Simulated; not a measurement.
**Geometry relaxation of Al8Si (part 1 of 2)**

- system: Al8Si (slab, 9 atoms in the cell)
- method: DFT LDA, scalar-relativistic, plane waves, PAW, PAW set soft_1, no spin polarisation

The structure derives from a Materials Project entry. The input holds or restrains some coordinates. Forces given for the steps count only the free coordinates.

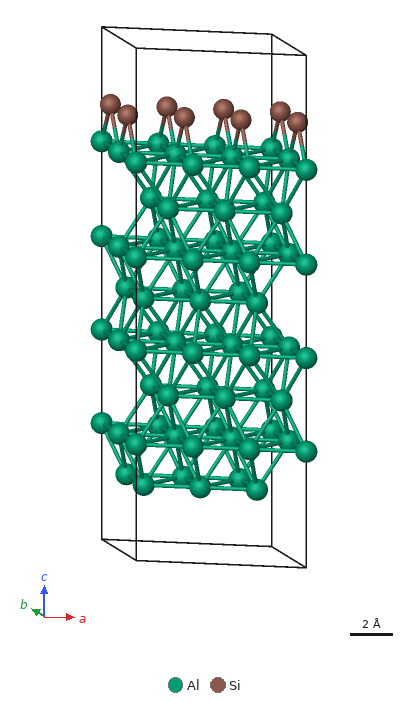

Fig. 1: The structure as given in the input (ball-and-stick view of the 3 × 2 repeat of the cell, with the vacuum cut short, seen slightly off an axis). An atom can appear more than once, as a periodic image. Near neighbours in the periodic cell (some may lie outside the picture): Al has 9 Al at 2.81 to 2.83 Å; Al has 12 Al at 2.81 to 2.87 Å; Al has 9 Al at 2.81 to 2.87 Å and 2 Si at 2.51 Å; Si has 2 Al at 2.51 Å.

Input file
```yaml
crystal:
  lattice:
    - [2.8143536329, 0.0, 0.0]
    - [-1.4071768165, 2.4373017414, 0.0]
    - [0.0, 0.0, 31.7377649906]
  atoms:
    - { symbol: Al, position: [0.3333333333, 0.6666666667, 0.1260328193] }
    - { symbol: Al, position: [0.0, 0.0, 0.1988768783] }
    - { symbol: Al, position: [0.6666666667, 0.3333333333, 0.2717209373] }
    - { symbol: Al, position: [0.0, 0.0, 0.3445649962] }
    - { symbol: Al, position: [0.3333333333, 0.6666666667, 0.4167133939] }
    - { symbol: Al, position: [0.0, 0.0, 0.4899430426] }
    - { symbol: Al, position: [0.6666666667, 0.3333333333, 0.5631201551] }
    - { symbol: Al, position: [0.0, 0.0, 0.6376556445] }
    - { symbol: Si, position: [0.0, 0.5, 0.7032587795] }
basis:
  ecutwfc: 420
kpoints:
  mp_grid: { grid: [12, 12, 1] }
hamiltonian:
  xc: lda
  pseudopotentials: { kind: paw, paw: { folder: soft_1 } }
scf:
  occupations: { method: gaussian, width: 0.1 }
output:
  forces: true
  eigenvalues: true
relax:
  adjacent_minimum: "off"
  f_tol: 0.025
  max_steps: 16
  constraints: [{ sites: [0, 1, 2, 3, 4, 5, 6, 7] }, { sites: [8], fix: xy }]
efield:
  axis: 3
  dipole_correction: true
  ramp_width: 0.04
```

Machine: 1 thread of AMD EPYC (Zen 3), 32 GiB of memory available, shared host.

Launch command:
```bash
dft run input.yaml --threads 1 --pin off --max-ram 3072MiB --backend cpu --events-out ev --progress --plain --runs-dir out
```

Output
```
Warning: [file] the record states the generating functional pbe (its physics header spells it `PBE`), which answers neither for hamiltonian.xc's functional nor for the lda family's — results may be inconsistent (PPs are generated against a specific XC)
Warning: [file] the record states the generating functional pbe (its physics header spells it `PBE`), which answers neither for hamiltonian.xc's functional nor for the lda family's — results may be inconsistent (PPs are generated against a specific XC)
Engine: dft, x86_64-unknown-linux-gnu
Pseudopotentials: kind: paw
Pseudopotential: Al, paw, valence charge 3, recommended cutoff 420 eV (normal), [file]
Pseudopotential: Si, paw, valence charge 4, recommended cutoff 420 eV (normal), [file]
Functional definition: SPW92
  exchange = slater_x
  correlation = pw_c
Crystal: 9 atoms, lattice volume = 217.703 Å³
Basis set: ecut = 420 eV, 4283 PW (Γ)
Bands: 23, of which v1, the nominal top of the filled ones, is band 14 counted from 1 (13 counted from 0)
Symmetry: 2 space group operations
Space group: Cm (ITA 8), of the structure as read, at distance tolerance 6.0e-5 Å
k-points: 43 of 144 (time reversal used)
Non-local potential: Al, projectors of the file, l = 0: 2, l = 1: 2, l = 2: 1
Non-local potential: Si, projectors of the file, l = 0: 2, l = 1: 2, l = 2: 1
PAW form: soft (Blöchl's): semilocal exchange-correlation on the pseudo side does not see the compensation charge
PAW frozen core: Al, regenerated for the run's functional, and the local potential with it (the file was generated under x = pbe(κ = 0.804, μ = 0.2195149727645171), c = pbe(β = 0.06672455060314922))
PAW frozen core: Si, regenerated for the run's functional, and the local potential with it (the file was generated under x = pbe(κ = 0.804, μ = 0.2195149727645171), c = pbe(β = 0.06672455060314922))
PAW one-centre angular grid: Al, 110 points (default); XC on 64 Gauss nodes
PAW one-centre angular grid: Si, 110 points (default); XC on 64 Gauss nodes
Initial density: superposition of atomic densities (neutral atoms: chi_scale 0, normalization atom)
Initial wavefunctions: pseudopotential atomic-orbital guess
Functional: x = slater, c = lda
SCF iter   1: F=—  HF=-4711.386029 eV  |F-HF|=—  |Δ(HF+E_count)|=         —  Δρ=2.05e-2  dr2=1.55e1  ethr=3.10e-3  p=-0.000 e·Å  D=-1.33e-7 V/Å  ΔV_dip=0.00 eV  dr2_dipole=8.00e-2  V_vac-E_F(+/−)=7.25/7.25 eV  ⟨swp⟩=9.7  Hψ=7171  notcnv=0  defer=2
efield: sawtooth ramp at fractional position 0.8946 (placed from the atoms, in the widest stretch of the axis that holds none; the zero of the levels goes with the place), width 0.0400; the density the first Hamiltonian is built on has a dipole p = -0.000 e·Å; the dipole correction subtracts the counter field D = -1.33e-7 V/Å, which shifts the + side's vacuum level by +0.00 eV against the − side's; the planar-averaged density in the ramp window peaks in size at 6.8e-6 e/Å³
preconditioner: auto → LDOS  [metal: Δε(μ)=0.026 eV  Ē_g=7.366 eV  σ=0.100 eV  W_gap=0.14  n_scr=18 (ndim 8)  ℏωp=13.3 eV  f_vac=0.271  D(μ)=3.48/eV (n_scr^D=16)  β→1.0]
SCF iter   2: F=—  HF=-4710.463648 eV  |F-HF|=—  |Δ(HF+E_count)|=   9.22e-1  Δρ=1.13e-2  dr2=1.85e0  ethr=3.10e-3  p=-0.008 e·Å  D=-7.04e-3 V/Å  ΔV_dip=0.22 eV  dr2_dipole=2.85e-2  V_vac-E_F(+/−)=4.35/4.13 eV  ⟨swp⟩=4.2  Hψ=2591  notcnv=0  defer=130
SCF iter   3: F=—  HF=-4710.366228 eV  |F-HF|=—  |Δ(HF+E_count)|=   9.74e-2  Δρ=5.41e-3  dr2=7.94e-1  ethr=3.10e-3  p=-0.032 e·Å  D=-2.68e-2 V/Å  ΔV_dip=0.85 eV  dr2_dipole=1.71e-1  V_vac-E_F(+/−)=5.37/4.52 eV  ⟨swp⟩=3.5  Hψ=1913  notcnv=0  defer=130
SCF iter   4: F=—  HF=-4710.285178 eV  |F-HF|=—  |Δ(HF+E_count)|=   8.11e-2  Δρ=1.07e-3  dr2=1.31e-2  ethr=2.84e-3  p=-0.018 e·Å  D=-1.53e-2 V/Å  ΔV_dip=0.49 eV  dr2_dipole=9.09e-4  V_vac-E_F(+/−)=4.94/4.45 eV  ⟨swp⟩=2.2  Hψ=1463  notcnv=0  defer=122
SCF iter   5: F=—  HF=-4710.282772 eV  |F-HF|=—  |Δ(HF+E_count)|=   2.41e-3  Δρ=3.54e-4  dr2=2.36e-3  ethr=4.69e-5  p=-0.019 e·Å  D=-1.55e-2 V/Å  ΔV_dip=0.49 eV  dr2_dipole=1.64e-3  V_vac-E_F(+/−)=4.76/4.27 eV  ⟨swp⟩=2.9  Hψ=1805  notcnv=0  defer=123
SCF iter   6: F=—  HF=-4710.282710 eV  |F-HF|=—  |Δ(HF+E_count)|=   6.20e-5  Δρ=1.00e-4  dr2=2.79e-4  ethr=8.43e-6  p=-0.019 e·Å  D=-1.58e-2 V/Å  ΔV_dip=0.50 eV  dr2_dipole=1.36e-6  V_vac-E_F(+/−)=4.76/4.26 eV  ⟨swp⟩=1.7  Hψ=1144  notcnv=0  defer=124
SCF iter   7: F=-4710.282688 eV  HF=-4710.282713 eV  |F-HF|=2.57e-5  |Δ(HF+E_count)|=   3.20e-6  Δρ=2.34e-5  dr2=1.49e-5  ethr=5.58e-8  p=-0.019 e·Å  D=-1.55e-2 V/Å  ΔV_dip=0.49 eV  dr2_dipole=1.24e-5  V_vac-E_F(+/−)=4.76/4.27 eV  ⟨swp⟩=17.6  Hψ=7792  notcnv=0
SCF 1 converged in 7 iterations: F = -4710.282688 eV  dr2 = 1.49e-5
  greatest PAW one-centre occupation: 0.701 electrons in one spin orbital (limit 2), on the Si atom at site 8 (counted from 0), in its partial waves of l = 0
relax step   1: F+E_penalty+E_count = -4710.28268766 eV  Δ(F+E_penalty+E_count) = +0.000e0 eV  max|allowed force component| = 7.708e-1 eV/Å  Δτ_max = 0.0000 Å  (7 SCF iters, dr2 threshold 1.56e-5 eV, accepted)
Initial density: handed on by an earlier stage of this run
Initial wavefunctions: those handed on with the density
iter 1 solved again at ethr=2.97e-4 eV; its pass at ethr=3.10e-3 eV (dr2=8.31e-2 eV) is discarded
SCF iter   1: F=—  HF=-4710.333456 eV  |F-HF|=—  |Δ(HF+E_count)|=         —  Δρ=1.53e-3  dr2=6.41e-2  ethr=2.97e-4  p=-0.019 e·Å  D=-1.55e-2 V/Å  ΔV_dip=0.49 eV  dr2_dipole=3.53e-2  V_vac-E_F(+/−)=4.73/4.23 eV  ⟨swp⟩=1.2  Hψ=4248  notcnv=0  defer=120
efield: sawtooth ramp at fractional position 0.8946 (handed on by an earlier solve), width 0.0400; the density the first Hamiltonian is built on has a dipole p = -0.019 e·Å; the dipole correction subtracts the counter field D = -1.55e-2 V/Å, which shifts the + side's vacuum level by +0.49 eV against the − side's; the planar-averaged density in the ramp window peaks in size at 4.7e-6 e/Å³
preconditioner: auto → LDOS  [metal: Δε(μ)=0.046 eV  Ē_g=7.189 eV  σ=0.100 eV  W_gap=0.24  n_scr=18 (ndim 8)  ℏωp=13.3 eV  f_vac=0.277  D(μ)=2.13/eV (n_scr^D=12)  β→1.0]
SCF iter   2: F=—  HF=-4710.330596 eV  |F-HF|=—  |Δ(HF+E_count)|=   2.86e-3  Δρ=1.03e-3  dr2=1.12e-2  ethr=2.29e-4  p=-0.021 e·Å  D=-1.76e-2 V/Å  ΔV_dip=0.56 eV  dr2_dipole=1.06e-4  V_vac-E_F(+/−)=4.79/4.24 eV  ⟨swp⟩=2.6  Hψ=1455  notcnv=0  defer=120
SCF iter   3: F=—  HF=-4710.329300 eV  |F-HF|=—  |Δ(HF+E_count)|=   1.30e-3  Δρ=4.60e-4  dr2=9.24e-3  ethr=3.98e-5  p=-0.016 e·Å  D=-1.31e-2 V/Å  ΔV_dip=0.42 eV  dr2_dipole=1.04e-2  V_vac-E_F(+/−)=4.66/4.24 eV  ⟨swp⟩=2.6  Hψ=1547  notcnv=0  defer=120
SCF iter   4: F=—  HF=-4710.328745 eV  |F-HF|=—  |Δ(HF+E_count)|=   5.55e-4  Δρ=1.14e-4  dr2=1.30e-4  ethr=3.30e-5  p=-0.018 e·Å  D=-1.51e-2 V/Å  ΔV_dip=0.48 eV  dr2_dipole=1.12e-4  V_vac-E_F(+/−)=4.72/4.24 eV  ⟨swp⟩=1.6  Hψ=955  notcnv=0  defer=120
SCF iter   5: F=-4710.328734 eV  HF=-4710.328755 eV  |F-HF|=2.06e-5  |Δ(HF+E_count)|=   9.23e-6  Δρ=3.08e-5  dr2=1.37e-5  ethr=1.33e-7  p=-0.018 e·Å  D=-1.52e-2 V/Å  ΔV_dip=0.48 eV  dr2_dipole=8.45e-6  V_vac-E_F(+/−)=4.72/4.24 eV  ⟨swp⟩=13.7  Hψ=7220  notcnv=0
SCF 2 converged in 5 iterations: F = -4710.328734 eV  dr2 = 1.37e-5
  greatest PAW one-centre occupation: 0.702 electrons in one spin orbital (limit 2), on the Si atom at site 8 (counted from 0), in its partial waves of l = 0
relax step   2: F+E_penalty+E_count = -4710.32873413 eV  Δ(F+E_penalty+E_count) = -4.605e-2 eV  max|allowed force component| = 2.499e-1 eV/Å  Δτ_max = 0.0946 Å  (5 SCF iters, dr2 threshold 3.71e-5 eV, accepted)
SCF iter   1: F=—  HF=-4710.340502 eV  |F-HF|=—  |Δ(HF+E_count)|=         —  Δρ=1.17e-3  dr2=1.35e-1  ethr=7.75e-4  p=-0.018 e·Å  D=-1.52e-2 V/Å  ΔV_dip=0.48 eV  dr2_dipole=1.20e-1  V_vac-E_F(+/−)=4.67/4.19 eV  ⟨swp⟩=3.3  Hψ=2668  notcnv=0  defer=131
efield: sawtooth ramp at fractional position 0.8946 (handed on by an earlier solve), width 0.0400; the density the first Hamiltonian is built on has a dipole p = -0.018 e·Å; the dipole correction subtracts the counter field D = -1.52e-2 V/Å, which shifts the + side's vacuum level by +0.48 eV against the − side's; the planar-averaged density in the ramp window peaks in size at 3.8e-6 e/Å³
preconditioner: auto → LDOS  [metal: Δε(μ)=0.004 eV  Ē_g=7.179 eV  σ=0.100 eV  W_gap=0.02  n_scr=18 (ndim 8)  ℏωp=13.3 eV  f_vac=0.276  D(μ)=2.54/eV (n_scr^D=14)  β→1.0]
SCF iter   2: F=—  HF=-4710.338005 eV  |F-HF|=—  |Δ(HF+E_count)|=   2.50e-3  Δρ=5.44e-4  dr2=1.15e-2  ethr=4.82e-4  p=-0.018 e·Å  D=-1.51e-2 V/Å  ΔV_dip=0.48 eV  dr2_dipole=7.54e-3  V_vac-E_F(+/−)=4.70/4.22 eV  ⟨swp⟩=1.2  Hψ=1342  notcnv=0  defer=129
SCF iter   3: F=—  HF=-4710.337549 eV  |F-HF|=—  |Δ(HF+E_count)|=   4.57e-4  Δρ=1.08e-4  dr2=7.27e-4  ethr=4.11e-5  p=-0.017 e·Å  D=-1.42e-2 V/Å  ΔV_dip=0.45 eV  dr2_dipole=8.25e-4  V_vac-E_F(+/−)=4.66/4.21 eV  ⟨swp⟩=2.0  Hψ=1149  notcnv=0  defer=129
SCF iter   4: F=—  HF=-4710.337505 eV  |F-HF|=—  |Δ(HF+E_count)|=   4.34e-5  Δρ=4.29e-5  dr2=9.34e-6  ethr=2.59e-6  p=-0.018 e·Å  D=-1.46e-2 V/Å  ΔV_dip=0.46 eV  dr2_dipole=7.58e-6  V_vac-E_F(+/−)=4.67/4.21 eV  ⟨swp⟩=1.9  Hψ=1199  notcnv=0  defer=130
SCF iter   5: F=—  HF=-4710.337510 eV  |F-HF|=—  |Δ(HF+E_count)|=   5.34e-6  Δρ=1.24e-5  dr2=6.05e-6  ethr=1.39e-8  p=-0.017 e·Å  D=-1.45e-2 V/Å  ΔV_dip=0.46 eV  dr2_dipole=1.73e-7  V_vac-E_F(+/−)=4.67/4.21 eV  ⟨swp⟩=14.5  Hψ=6555  notcnv=0
iter 6 did not close the SCF: its close was put off until two iterations running show no level that it waits for move by more than its bar (scf_convergence_deferred on its scf_iter line)
SCF iter   6: F=-4710.337508 eV  HF=-4710.337510 eV  |F-HF|=1.76e-6  |Δ(HF+E_count)|=   2.80e-7  Δρ=3.45e-6  dr2=7.63e-7  ethr=1.39e-8  p=-0.017 e·Å  D=-1.45e-2 V/Å  ΔV_dip=0.46 eV  dr2_dipole=1.03e-6  V_vac-E_F(+/−)=4.67/4.21 eV  ⟨swp⟩=4.3  Hψ=3561  notcnv=0
SCF iter   7: F=-4710.337510 eV  HF=-4710.337510 eV  |F-HF|=4.40e-8  |Δ(HF+E_count)|=  2.55e-10  Δρ=1.28e-6  dr2=3.94e-8  ethr=2.73e-9  p=-0.017 e·Å  D=-1.45e-2 V/Å  ΔV_dip=0.46 eV  dr2_dipole=8.98e-9  V_vac-E_F(+/−)=4.67/4.21 eV  ⟨swp⟩=2.9  Hψ=2962  notcnv=0
SCF 3 converged in 7 iterations: F = -4710.337510 eV  dr2 = 3.94e-8
relax step   3: F+E_penalty+E_count = -4710.33751016 eV  Δ(F+E_penalty+E_count) = -8.776e-3 eV  max|allowed force component| = 7.793e-2 eV/Å  Δτ_max = 0.0550 Å  (7 SCF iters, dr2 threshold 3.90e-6 eV, accepted)
```

The LDA relaxation behind this (9 atoms in its input) needed 84 s of wall time on one thread of AMD EPYC 7R43 (Zen 3). The machine was shared, so the time is rough. The program was a development build.
